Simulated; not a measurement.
# EuAl4: parallel and opposed starts

Aim: find out whether EuAl4 carries moments, and which collinear order costs least.

Program: an electronic-structure code. Level of theory: PBE with U = 6 eV on Eu f; plane-wave spin-polarised DFT, collinear, PAW, self-consistent single point; PAW set soft_1. Results are calculated unless marked as measured.

Experimental background.

For EuAl4, tetragonal BaAl4-type (self-flux grown single crystal, 1.8 K), “Charge density wave behavior and order-disorder in the antiferromagnetic metallic series Eu(Ga1-xAlx)4” (2018, arxiv:1804.02076) gives, by magnetisation isotherms up to 7 T: moment (saturation moment per Eu2+) 7 μB [field-saturated moment, rounded value stated collectively for all compounds except x = 0 …].

This is a report of a sequence of runs, with most program output left out.

In doubt: couplings from runs with rigid moments are approximate, which bears on exchange couplings and what follows from them.

## (1) The starting structure

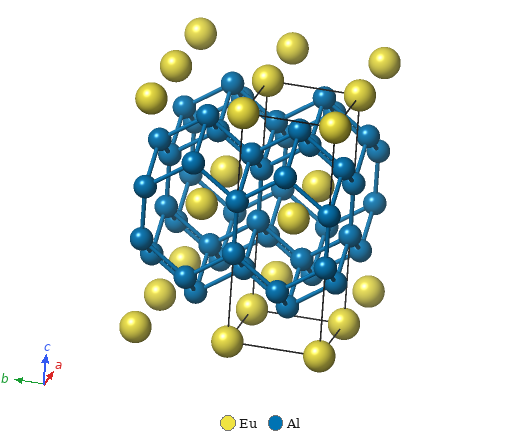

The cell as given, from a free direction (europium yellow, aluminium blue). 2×2×1 cells are drawn. This picture shows the conventional cell, with its axes. Some periodic images of atoms are drawn too.

## (2) Start 1: ferro +

A self-consistent run from these starting moments shows which magnetic state they lead to.

All moments start parallel, the simplest order.

Input file input.yaml:

```yaml
crystal:
  lattice:
    - [-2.16793605, 2.16793605, 5.59596076]
    - [2.16793605, -2.16793605, 5.59596076]
    - [2.16793605, 2.16793605, -5.59596076]
  atoms:
    - { symbol: Eu, position: [0.0, 0.0, 0.0], spin: 7.0 }
    - { symbol: Al, position: [0.75, 0.25, 0.5] }
    - { symbol: Al, position: [0.25, 0.75, 0.5] }
    - { symbol: Al, position: [0.61421814, 0.61421814, 0.0] }
    - { symbol: Al, position: [0.38578186, 0.38578186, 0.0] }
magnetization:
  spin_polarized: true
kpoints:
  mp_grid: { grid: [10, 10, 10] }
hamiltonian:
  xc: pbe
  hubbard:
    sites: [{ species: Eu, l: f, u_eff: 6.0 }]
    projectors: ortho-atomic
  pseudopotentials: { kind: paw, paw: { folder: soft_1 } }
scf:
  occupations: { method: fermi_dirac, width: 0.05 }
  lower_state_search: "off"
checkpoint:
  write: ground.run
  compress: false
  write_wavefunctions: false
  write_every: 100000
```

Run with:

```
$ dft run input.yaml --threads 4 --pin off --max-ram 8192MiB --backend cpu --events-out ev --progress --plain --runs-dir out
```

Run time: 18 s. Hardware: 4 threads of Arm Neoverse V1, shared host; peak memory 0.73 GiB.

Site moment by atom:

| atom | site moment (μB) |
| --- | --- |
| Eu1 | 6.93 |
| Al2 | -0.02 |
| Al3 | -0.02 |
| Al4 | -0.01 |
| Al5 | -0.01 |

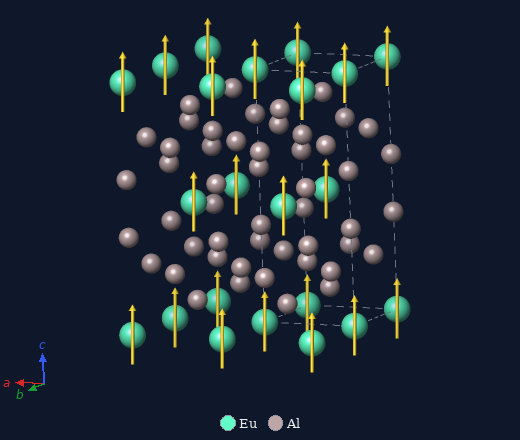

Site moment as arrows, the longest 6.93 μB. Up and down stand for the sign. Arrows give size and sign along the axis of quantisation, drawn up and down the page. 2×2×1 conventional cells are drawn. Some periodic images of atoms are drawn too.

The run ends ferromagnetic, with moments up to 6.93 μB.

## (3) Order 2, typed as antiferro q=(1/2,1/2,1/2) +−

Wavevectors q are in fractions of the reciprocal vectors of the first cell as typed.

Opposed moments come next; the k mesh has the same density, so that energies compare.

This order needs a doubled cell of 10 atoms.

input.yaml, the sections that differ from step 2:

```yaml
crystal:
  lattice:
    - [-4.3358721, 4.3358721, 11.19192152]
    - [0.0, 0.0, 11.19192152]
    - [0.0, 4.3358721, 0.0]
  atoms:
    - { symbol: Eu, position: [0.0, 0.0, 0.0], spin: 7.0 }
    - { symbol: Eu, position: [0.5, 0.0, 0.0], spin: -7.0 }
    - { symbol: Al, position: [0.0, 0.25, 0.5] }
    - { symbol: Al, position: [0.5, 0.25, 0.5] }
    - { symbol: Al, position: [0.5, 0.75, 0.5] }
    - { symbol: Al, position: [0.0, 0.75, 0.5] }
    - { symbol: Al, position: [0.0, 0.61421814, 0.0] }
    - { symbol: Al, position: [0.5, 0.61421814, 0.0] }
    - { symbol: Al, position: [0.0, 0.38578186, 0.0] }
    - { symbol: Al, position: [0.5, 0.38578186, 0.0] }
kpoints:
  mp_grid: { grid: [5, 10, 10] }
# magnetization, hamiltonian, scf, checkpoint: as in step 2
```

Run time: 23 s. Hardware: 4 threads; peak memory 1.4 GiB; 91 s of CPU time.

Site moment by atom:

| atom | site moment (μB) |
| --- | --- |
| Eu1 | 6.94 |
| Eu2 | -6.94 |
| Al3 | 0.00 |
| Al4 | 0.00 |
| Al5 | 0.00 |
| Al6 | 0.00 |
| Al7 | 0.00 |
| Al8 | 0.00 |
| Al9 | 0.00 |
| Al10 | 0.00 |

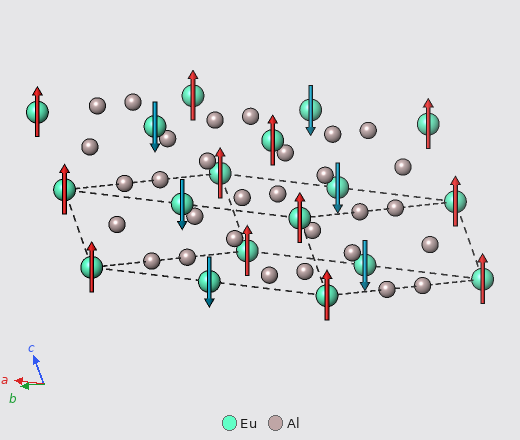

Site moment as arrows, the longest 6.94 μB. Up and down stand for the sign. Arrows give size and sign along the axis of quantisation, drawn up and down the page. The two directions have two colours. 1×1×2 cells are drawn. Some periodic images of atoms are drawn too.

The run ends antiferromagnetic, with moments up to 6.94 μB, 0.0614 meV an atom below the first run in free energy.

## (4) Start 3: antiferro q=(0,0,1/2) +−

The cell is doubled to 10 atoms to hold this order.

This run holds the same structure in another cell (a 12.762 → 6.381 Å, b 11.192 → 6.381 Å, c 4.336 → 12.762 Å, α 90.0 → 140.3°, β 70.1 → 140.3°, γ 28.7 → 57.4°).

input.yaml, the sections that differ from step 3:

```yaml
crystal:
  lattice:
    - [-2.16793605, 2.16793605, 5.59596076]
    - [2.16793605, -2.16793605, 5.59596076]
    - [4.3358721, 4.3358721, -11.19192152]
  atoms:
    - { symbol: Eu, position: [0.0, 0.0, 0.0], spin: 7.0 }
    - { symbol: Eu, position: [0.0, 0.0, 0.5], spin: -7.0 }
    - { symbol: Al, position: [0.75, 0.25, 0.25] }
    - { symbol: Al, position: [0.75, 0.25, 0.75] }
    - { symbol: Al, position: [0.25, 0.75, 0.25] }
    - { symbol: Al, position: [0.25, 0.75, 0.75] }
    - { symbol: Al, position: [0.61421814, 0.61421814, 0.0] }
    - { symbol: Al, position: [0.61421814, 0.61421814, 0.5] }
    - { symbol: Al, position: [0.38578186, 0.38578186, 0.0] }
    - { symbol: Al, position: [0.38578186, 0.38578186, 0.5] }
kpoints:
  mp_grid: { grid: [10, 10, 5] }
# magnetization, hamiltonian, scf, checkpoint: as in step 3
```

The job ended after 28 s (4 threads; peak memory 1.8 GiB; 1.8 min of CPU time).

Site moment by atom:

| atom | site moment (μB) |
| --- | --- |
| Eu1 | 6.93 |
| Eu2 | -6.93 |
| Al3 | 0.00 |
| Al4 | 0.00 |
| Al5 | 0.00 |
| Al6 | 0.00 |
| Al7 | 0.00 |
| Al8 | 0.00 |
| Al9 | 0.00 |
| Al10 | 0.00 |

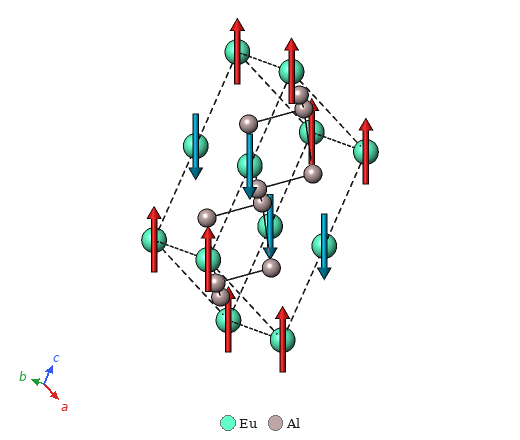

Site moment as arrows, the longest 6.93 μB. Up and down stand for the sign. Arrows give size and sign along the axis of quantisation, drawn up and down the page. The two directions have two colours. Some periodic images of atoms are drawn too.

The run ends antiferromagnetic, with moments up to 6.93 μB, 0.289 meV an atom above the first run in free energy.

## (5) Run 4 (antiferro q=(0,1/2,0) +−)

This order needs a doubled cell of 10 atoms.

This run holds the same structure in another cell (b 6.381 → 12.762 Å, c 12.762 → 6.381 Å).

input.yaml, the sections that differ from step 4:

```yaml
crystal:
  lattice:
    - [-2.16793605, 2.16793605, 5.59596076]
    - [4.3358721, -4.3358721, 11.19192152]
    - [2.16793605, 2.16793605, -5.59596076]
  atoms:
    - { symbol: Eu, position: [0.0, 0.0, 0.0], spin: 7.0 }
    - { symbol: Eu, position: [0.0, 0.5, 0.0], spin: -7.0 }
    - { symbol: Al, position: [0.75, 0.125, 0.5] }
    - { symbol: Al, position: [0.75, 0.625, 0.5] }
    - { symbol: Al, position: [0.25, 0.375, 0.5] }
    - { symbol: Al, position: [0.25, 0.875, 0.5] }
    - { symbol: Al, position: [0.61421814, 0.30710907, 0.0] }
    - { symbol: Al, position: [0.61421814, 0.80710907, 0.0] }
    - { symbol: Al, position: [0.38578186, 0.19289093, 0.0] }
    - { symbol: Al, position: [0.38578186, 0.69289093, 0.0] }
kpoints:
  mp_grid: { grid: [10, 5, 10] }
# magnetization, hamiltonian, scf, checkpoint: as in step 4
```

Elapsed: 35 s, on 4 threads; peak memory 2.3 GiB.

The run ends antiferromagnetic, with moments up to 6.93 μB, 0.719 meV an atom above the first run in free energy.

## (6) Ranking

Lowest of the starts tried; no proof of the ground state. Ranking, by row:

| typed order | final state | order kept | energy over the lowest (meV an atom) | energy (meV a magnetic atom) | largest moment (μB) | net moment (μB a cell) | atoms |
| --- | --- | --- | --- | --- | --- | --- | --- |
| antiferro q=(1/2,1/2,1/2) +- | antiferromagnetic | yes | 0 | 0 | 6.935 | 0 | 10 |
| ferro + | ferromagnetic | yes | 0.061 | 0.307 | 6.932 | 7.053 | 5 |
| antiferro q=(0,0,1/2) +- | antiferromagnetic | yes | 0.35 | 1.751 | 6.933 | 0 | 10 |
| antiferro q=(0,1/2,0) +- | antiferromagnetic | yes | 0.781 | 3.904 | 6.929 | 0 | 10 |

## (7) Against a Heisenberg model

Couplings from a run on the lowest state (rigid moments), for some of the shells:

| pair | distance (Å) | mean J (meV) | range within the shell (meV) |
| --- | --- | --- | --- |
| Eu–Eu | 4.34 | 0.277 | 0 |
| Eu–Eu | 6.13 | 0.231 | 0 |
| Eu–Eu | 6.38 | 0.0772 | 0 |
| Eu–Eu | 8.67 | -0.0160 | 0 |
| Eu–Eu | 8.85 | 0.0151 | 0 |
| Eu–Eu | 9.70 | -0.00631 | 0 |

With E = −Σ J e·e over ordered pairs, summed pair by pair out to 10.77 Å, the orders cost (meV a magnetic atom):

| typed order | self-consistent | from the couplings |
| --- | --- | --- |
| antiferro q=(1/2,1/2,1/2) +- | 0.0 | 0.0 |
| ferro + | 0.3 | 0.2 |
| antiferro q=(0,0,1/2) +- | 1.8 | 2.2 |
| antiferro q=(0,1/2,0) +- | 3.9 | 3.0 |

## (8) Results

```yaml
lowest_state_found: antiferromagnetic (typed antiferro q=(1/2,1/2,1/2) +−)
largest_site_moment_in_that_state: 6.94 μB
net_moment_a_cell_in_that_state: 0 μB
next_state: ferromagnetic, 0.307 meV a magnetic atom higher
```

Of the runs that finished, the antiferromagnetic state from the start «antiferro q=(1/2,1/2,1/2) +−» lies lowest, with moments up to 6.94 μB, 0.31 meV a magnetic atom below the next, a ferromagnetic state. The two lowest states lie so close that the mesh, the functional or spin–orbit coupling could swap them. The moments on Eu change by no more than 1 % between the orders, so they keep their size. The couplings rank the orders as the self-consistent runs do; the largest miss is 0.901 meV, on an order at 3.90 meV. The smearing matters: by the energies extrapolated to zero width, «ferro +» would come first. These are free energies at a smearing of 0.05 eV.

Caveats: Only free energies at a smearing of 0.05 eV are compared; with states at the Fermi level the differences shift at zero width. Only the starts of this study were tried, which is no proof of the ground state: further patterns and wavevectors are not in the ranking. Computed site moments are spin alone, and a bulk measurement is set against the net moment of the parallel state; measured ones hold the orbital part as well. The cell is a computed entry of a database, at its computed volume; whether it is the phase that this substance takes at low temperature was not checked, so the results belong to this structure alone. The program's own search for lower states was off in the run that this rests on. The 4f shell is half filled, so it carries no orbital moment to first order.

Comparison with the measured values:

| quantity | measured | PBE with U = 6 eV on Eu f |
| --- | --- | --- |
| moment (net of the parallel state, a Eu) (μB) | 7 | 7.05 (+0.8 %) |

Measured values from arxiv:1804.02076 (2018).

How well it matches: The moment is off by +0.8 %. No cell relaxation is part of this session.

[Logs and program files are shortened in this print: banners, set-up blocks, solver, clock and traceback lines can be left out without a mark of their own.]

[Logs are printed without paths, hosts, clocks, repeated set-up lines and the standing remarks that a program may print on its own settings, such as how far it seeks lower states.]

[Hosts, paths, dates, database ids (printed as entryN), source tags and the programs' standing remarks are cut or masked in the printed files.]

[Where a cell is said to come from a database of computed structures, the database is the Materials Project.]
